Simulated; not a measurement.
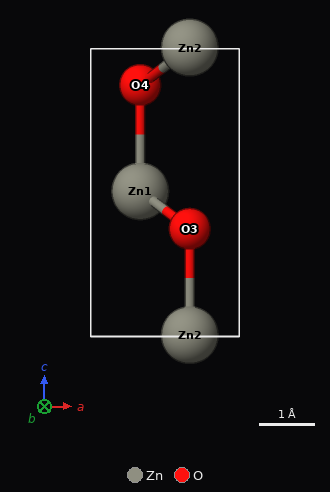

**Figure 1.** The structure as given in the input (ball-and-stick view of the cell of the calculation, along the b axis; atoms are numbered from 1 in the order of the input).

## Two runs on ZnO

System: ZnO (P6₃mc, 4 atoms in the cell).
Method of run 1: DFT, r2SCAN, PAW with the program's default frozen-core files, scalar-relativistic; levels at fixed fractional wave vectors of a strained or displaced cell, no spin polarisation.

The structure derives from an entry of the Crystallography Open Database. Text and figures count atoms from 1; the logs count them from 0 in places.

**Input file, run 1**
```yaml
crystal:
  lattice:
    - [3.1704915475, 0.0, 0.0]
    - [-1.58524577375, 2.74572622262, 0.0]
    - [0.0, 0.0, 5.31471579029]
  atoms:
    - { symbol: Zn, position: [0.333333333333, 0.666666666667, 0.504843418116] }
    - { symbol: Zn, position: [0.666666666667, 0.333333333333, 0.004843418116] }
    - { symbol: O, position: [0.666666666667, 0.333333333333, 0.374166581884] }
    - { symbol: O, position: [0.333333333333, 0.666666666667, 0.874166581884] }
kpoints:
  mp_grid: { grid: [8, 8, 4] }
scf:
  occupations: { method: fixed }
  convergence: { dr2_threshold: 1.0e-10 }
hamiltonian:
  xc: r2scan
  pseudopotentials: { kind: paw }
output:
  forces: true
  stress: true
  eigenstates:
    kpoints:
      - [0.0, 0.0, 0.0]
      - [0.0, 0.0, -0.5]
      - [-0.5, 0.0, 0.0]
      - [-0.5, 0.5, 0.0]
      - [0.0, -0.5, 0.0]
      - [-0.5, 0.0, -0.5]
      - [-0.5, 0.5, -0.5]
      - [0.0, -0.5, -0.5]
  eigenvalues: true
```

Command:
```bash
dft run input.yaml --threads 1 --pin off --max-ram 3072MiB --backend cpu --events-out ev --progress --plain --runs-dir out
```

Hardware: 1 thread of Intel Xeon (Granite Rapids), 64 GiB of memory available, shared host.

**Output, shortened to warnings, some set-up lines, iterations and results (run 1)**
```
Basis set: ecut = 500 eV, 1141 PW (Γ), exchange–correlation on 96×96×160 points (64 copies of the dense FFT grid, shifted against one another)
Symmetry: 12 space group operations
k-points: 30 of 256 (time reversal used)
Initial density: superposition of atomic densities (neutral atoms: chi_scale 0, normalization atom), corrected by the library's trained network
[...]
SCF iter   1: F=—  HF=-7789.801651 eV  |F-HF|=—  |Δ(HF+E_count)|=         —  Δρ=2.04e-2  dr2=9.39e-2  dr2_τ=1.06e-1  ethr=1.77e-3  ⟨swp⟩=4.9  Hψ=2629  notcnv=0  defer=57
SCF iter   2: F=—  HF=-7789.829402 eV  |F-HF|=—  |Δ(HF+E_count)|=   2.78e-2  Δρ=5.01e-3  dr2=9.54e-3  dr2_τ=6.77e-4  ethr=2.61e-4  ⟨swp⟩=2.0  Hψ=1444  notcnv=0  defer=57
SCF iter   3: F=—  HF=-7789.826842 eV  |F-HF|=—  |Δ(HF+E_count)|=   2.56e-3  Δρ=4.81e-3  dr2=5.41e-3  dr2_τ=2.13e-4  ethr=2.65e-5  ⟨swp⟩=2.0  Hψ=1199  notcnv=0  defer=60
SCF iter   4: F=—  HF=-7789.825663 eV  |F-HF|=—  |Δ(HF+E_count)|=   1.18e-3  Δρ=5.76e-4  dr2=1.16e-4  dr2_τ=2.54e-5  ethr=1.50e-5  ⟨swp⟩=3.0  Hψ=1191  notcnv=0  defer=60
SCF iter   5: F=—  HF=-7789.825742 eV  |F-HF|=—  |Δ(HF+E_count)|=   7.89e-5  Δρ=2.93e-4  dr2=2.39e-5  dr2_τ=1.86e-6  ethr=3.23e-7  ⟨swp⟩=2.3  Hψ=1113  notcnv=0  defer=24
SCF iter   6: F=—  HF=-7789.825761 eV  |F-HF|=—  |Δ(HF+E_count)|=   1.87e-5  Δρ=4.03e-5  dr2=6.70e-7  dr2_τ=1.18e-8  ethr=6.63e-8  ⟨swp⟩=2.1  Hψ=1090  notcnv=0
SCF iter   7: F=—  HF=-7789.825764 eV  |F-HF|=—  |Δ(HF+E_count)|=   2.57e-6  Δρ=1.25e-5  dr2=5.93e-8  dr2_τ=3.12e-9  ethr=1.86e-9  ⟨swp⟩=2.0  Hψ=1140  notcnv=0
SCF iter   8: F=—  HF=-7789.825764 eV  |F-HF|=—  |Δ(HF+E_count)|=   2.72e-8  Δρ=5.17e-6  dr2=1.04e-8  dr2_τ=1.03e-9  ethr=1.65e-10  ⟨swp⟩=2.0  Hψ=1200  notcnv=0
SCF iter   9: F=—  HF=-7789.825764 eV  |F-HF|=—  |Δ(HF+E_count)|=   1.87e-9  Δρ=9.45e-7  dr2=3.99e-10  dr2_τ=3.25e-11  ethr=2.90e-11  ⟨swp⟩=2.2  Hψ=1168  notcnv=0
SCF iter  10: F=-7789.825764 eV  HF=-7789.825764 eV  |F-HF|=1.82e-12  |Δ(HF+E_count)|=  1.73e-11  Δρ=1.62e-7  dr2=7.78e-12  dr2_τ=1.04e-12  ethr=1.00e-12  ⟨swp⟩=5.1  Hψ=2885  …
SCF 1 converged in 10 iterations: F = -7789.825764 eV  dr2 = 7.78e-12
NSCF: frozen V_eff on 8 k-points
SCF converged after 10 iterations
Free energy (F): -7789.825764 eV
Harris-Foulkes:  -7789.825764 eV  (|F-HF|=1.82e-12)
Internal energy: -7789.825764 eV  (E = F + TS)
E sigma→0 (E₀):  -7789.825764 eV
Fermi energy:    7.305437 eV
--- Per-component energies (eV) ---
  E_band       = 58.301133
  E_kinetic    = 613.933668
  E_local      = -3970.819819  (includes V_loc(G=0)·N_el)
  E_nonlocal   = 1342.575811
  E_hartree    = 1639.451148
  E_xc         = -393.246084
  E_vxc        = -316.410453  (∫ρ·V_xc dr)
  E_paw        = -4028.826467  (= ΣΔE_a)
  E_vpaw       = -909.038709  (= ΣTr[D̂ρ^β])
  E_aug_tail   = 0.001889  (compensation charges beyond the density's cutoff)
  E_vtau       = 19.156475  (kinetic-family band-sum trace: ∫τ·v_τ [+ j·A + Jᵃ·Aᵃ] dr)
  E_ewald      = -2992.466791
  E_core_change = -0.429119  (= ΣΔE_core)
  E_smearing   = -0.000000  (= −TS)
  E_closure    = 0.000000  (closes the sum)
  Σ components = -7789.825764   (vs F -7789.825764, Δ=0.00e0)
--- Forces (eV/Å), atoms counted from 1 ---
  atom   1  Zn    -0.00000000    -0.00000000    -0.00024371
  atom   2  Zn    -0.00000000     0.00000000    -0.00024371
  atom   3  O      0.00000000    -0.00000000     0.00041651
  atom   4  O      0.00000000     0.00000000     0.00041651
  max |Σ_I F_I| component: 3.46e-4 eV/Å
--- Stress (GPa, compression-positive) ---
        4.601754       0.000000      -0.000000
        0.000000       4.601754      -0.000000
       -0.000000      -0.000000       0.028893
  P = ⅓ Tr σ = 3.0775 GPa (30.775 kbar)
```

The input of run 2 differs as follows (lines with − go, lines with + come):
```diff
-    - [3.1704915475, 0.0, 0.0]
-    - [-1.58524577375, 2.74572622262, 0.0]
-    - [0.0, 0.0, 5.31471579029]
+    - [3.20284350207, 0.0, 0.0]
+    - [-1.60142175104, 2.77374383713, 0.0]
+    - [0.0, 0.0, 5.26390512676]
-    - { symbol: Zn, position: [0.333333333333, 0.666666666667, 0.504843418116] }
-    - { symbol: Zn, position: [0.666666666667, 0.333333333333, 0.004843418116] }
-    - { symbol: O, position: [0.666666666667, 0.333333333333, 0.374166581884] }
-    - { symbol: O, position: [0.333333333333, 0.666666666667, 0.874166581884] }
+    - { symbol: Zn, position: [0.333333333333, 0.666666666667, 0.502293655901] }
+    - { symbol: Zn, position: [0.666666666667, 0.333333333333, 0.002293655901] }
+    - { symbol: O, position: [0.666666666667, 0.333333333333, 0.376716344099] }
+    - { symbol: O, position: [0.333333333333, 0.666666666667, 0.876716344099] }
```

Predict how the results change.

With the same functional and potentials, run 2 lies 5.1 meV per atom lower. The pressure goes from 3.08 to 1.51 GPa. The volume per atom goes from 11.57 to 11.69 Å³. The number of SCF iterations is the same. The plane waves at Γ go from 1141 to 1177.

**Output, shortened to warnings, some set-up lines, iterations and results (run 2)**
```
Basis set: ecut = 500 eV, 1177 PW (Γ), exchange–correlation on 96×96×160 points (64 copies of the dense FFT grid, shifted against one another)
Symmetry: 12 space group operations
k-points: 30 of 256 (time reversal used)
Initial density: superposition of atomic densities (neutral atoms: chi_scale 0, normalization atom), corrected by the library's trained network
[...]
SCF iter   1: F=—  HF=-7789.823422 eV  |F-HF|=—  |Δ(HF+E_count)|=         —  Δρ=2.03e-2  dr2=9.44e-2  dr2_τ=1.03e-1  ethr=1.77e-3  ⟨swp⟩=5.0  Hψ=2612  notcnv=0  defer=54
SCF iter   2: F=—  HF=-7789.849620 eV  |F-HF|=—  |Δ(HF+E_count)|=   2.62e-2  Δρ=4.99e-3  dr2=9.50e-3  dr2_τ=6.77e-4  ethr=2.62e-4  ⟨swp⟩=2.0  Hψ=1445  notcnv=0  defer=56
SCF iter   3: F=—  HF=-7789.847049 eV  |F-HF|=—  |Δ(HF+E_count)|=   2.57e-3  Δρ=4.79e-3  dr2=5.40e-3  dr2_τ=2.13e-4  ethr=2.64e-5  ⟨swp⟩=2.0  Hψ=1199  notcnv=0  defer=60
SCF iter   4: F=—  HF=-7789.845862 eV  |F-HF|=—  |Δ(HF+E_count)|=   1.19e-3  Δρ=5.65e-4  dr2=1.16e-4  dr2_τ=2.61e-5  ethr=1.50e-5  ⟨swp⟩=3.0  Hψ=1190  notcnv=0  defer=60
SCF iter   5: F=—  HF=-7789.845941 eV  |F-HF|=—  |Δ(HF+E_count)|=   7.83e-5  Δρ=2.94e-4  dr2=2.39e-5  dr2_τ=1.95e-6  ethr=3.23e-7  ⟨swp⟩=2.3  Hψ=1086  notcnv=0  defer=24
SCF iter   6: F=—  HF=-7789.845964 eV  |F-HF|=—  |Δ(HF+E_count)|=   2.31e-5  Δρ=4.28e-5  dr2=8.68e-7  dr2_τ=1.31e-8  ethr=6.65e-8  ⟨swp⟩=2.0  Hψ=1065  notcnv=0
SCF iter   7: F=—  HF=-7789.845964 eV  |F-HF|=—  |Δ(HF+E_count)|=   1.48e-7  Δρ=1.45e-5  dr2=8.21e-8  dr2_τ=5.06e-9  ethr=2.41e-9  ⟨swp⟩=2.0  Hψ=1139  notcnv=0
SCF iter   8: F=—  HF=-7789.845964 eV  |F-HF|=—  |Δ(HF+E_count)|=   2.54e-8  Δρ=8.03e-6  dr2=2.78e-8  dr2_τ=2.30e-9  ethr=2.28e-10  ⟨swp⟩=2.0  Hψ=1200  notcnv=0
SCF iter   9: F=—  HF=-7789.845964 eV  |F-HF|=—  |Δ(HF+E_count)|=   6.26e-9  Δρ=7.95e-7  dr2=1.98e-10  dr2_τ=4.70e-11  ethr=7.71e-11  ⟨swp⟩=2.4  Hψ=1082  notcnv=0
SCF iter  10: F=-7789.845964 eV  HF=-7789.845964 eV  |F-HF|=2.73e-11  |Δ(HF+E_count)|=  5.82e-11  Δρ=3.52e-7  dr2=4.01e-11  dr2_τ=2.74e-12  ethr=1.00e-12  ⟨swp⟩=5.0  Hψ=2824  …
SCF 1 converged in 10 iterations: F = -7789.845964 eV  dr2 = 4.01e-11
NSCF: frozen V_eff on 8 k-points
SCF converged after 10 iterations
Free energy (F): -7789.845964 eV
Harris-Foulkes:  -7789.845964 eV  (|F-HF|=2.73e-11)
Internal energy: -7789.845964 eV  (E = F + TS)
E sigma→0 (E₀):  -7789.845964 eV
Fermi energy:    7.133320 eV
--- Per-component energies (eV) ---
  E_band       = 53.846149
  E_kinetic    = 613.372639
  E_local      = -3989.224334  (includes V_loc(G=0)·N_el)
  E_nonlocal   = 1342.598276
  E_hartree    = 1646.678139
  E_xc         = -393.002108
  E_vxc        = -316.085462  (∫ρ·V_xc dr)
  E_paw        = -4028.957361  (= ΣΔE_a)
  E_vpaw       = -909.325120  (= ΣTr[D̂ρ^β])
  E_aug_tail   = 0.001892  (compensation charges beyond the density's cutoff)
  E_vtau       = 19.152205  (kinetic-family band-sum trace: ∫τ·v_τ [+ j·A + Jᵃ·Aᵃ] dr)
  E_ewald      = -2980.883988
  E_core_change = -0.429119  (= ΣΔE_core)
  E_smearing   = -0.000000  (= −TS)
  E_closure    = 0.000000  (closes the sum)
  Σ components = -7789.845964   (vs F -7789.845964, Δ=0.00e0)
--- Forces (eV/Å), atoms counted from 1 ---
  atom   1  Zn    -0.00000000    -0.00000000     0.00004335
  atom   2  Zn     0.00000000     0.00000000     0.00004335
  atom   3  O     -0.00000000    -0.00000000     0.00010298
  atom   4  O     -0.00000000     0.00000000     0.00010298
  max |Σ_I F_I| component: 2.93e-4 eV/Å
--- Stress (GPa, compression-positive) ---
        2.264908       0.000000       0.000000
        0.000000       2.264908      -0.000000
       -0.000000       0.000000       0.001547
  P = ⅓ Tr σ = 1.5105 GPa (15.105 kbar)
```

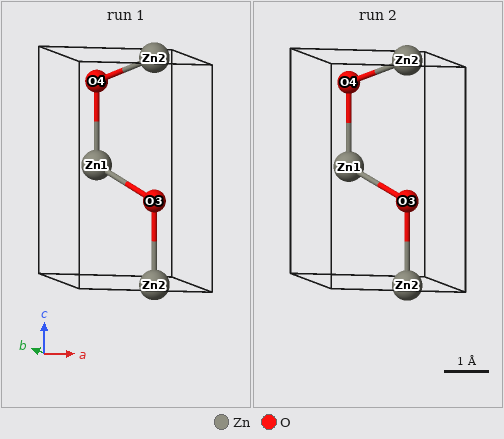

**Figure 2.** The two input geometries at one scale (ball-and-stick view of the cell of the calculation, seen slightly off an axis). The largest moves relative to the cell, 0.013 Å, are those of Zn1, Zn2, O3 and O4. Largest moves by element: O 0.013 Å, Zn 0.013 Å. (The mean shift of all atoms is removed.) The volume changes by +1.1 %, with a = b 3.170 → 3.203 Å (+1.0 %), c 5.315 → 5.264 Å (−1.0 %). Among the contacts that change: Zn1–O4 1.963 → 1.971 Å, Zn1–O3 1.958 → 1.964 Å.

**The two runs side by side**

```tsv
quantity	run 1	run 2
outcome	converged	converged
free energy per atom (eV)	−1947.4564	−1947.4615
gap on the mesh (eV)	1.21	1.23
pressure (GPa)	3.08	1.51
volume per atom (Å³)	11.57	11.69
largest force (eV/Å)	0.000	0.000
SCF iterations	10	10
irreducible k-points	30	30
plane waves at Γ	1141	1177
wall time (shared host)	4.9 s	4.8 s
```
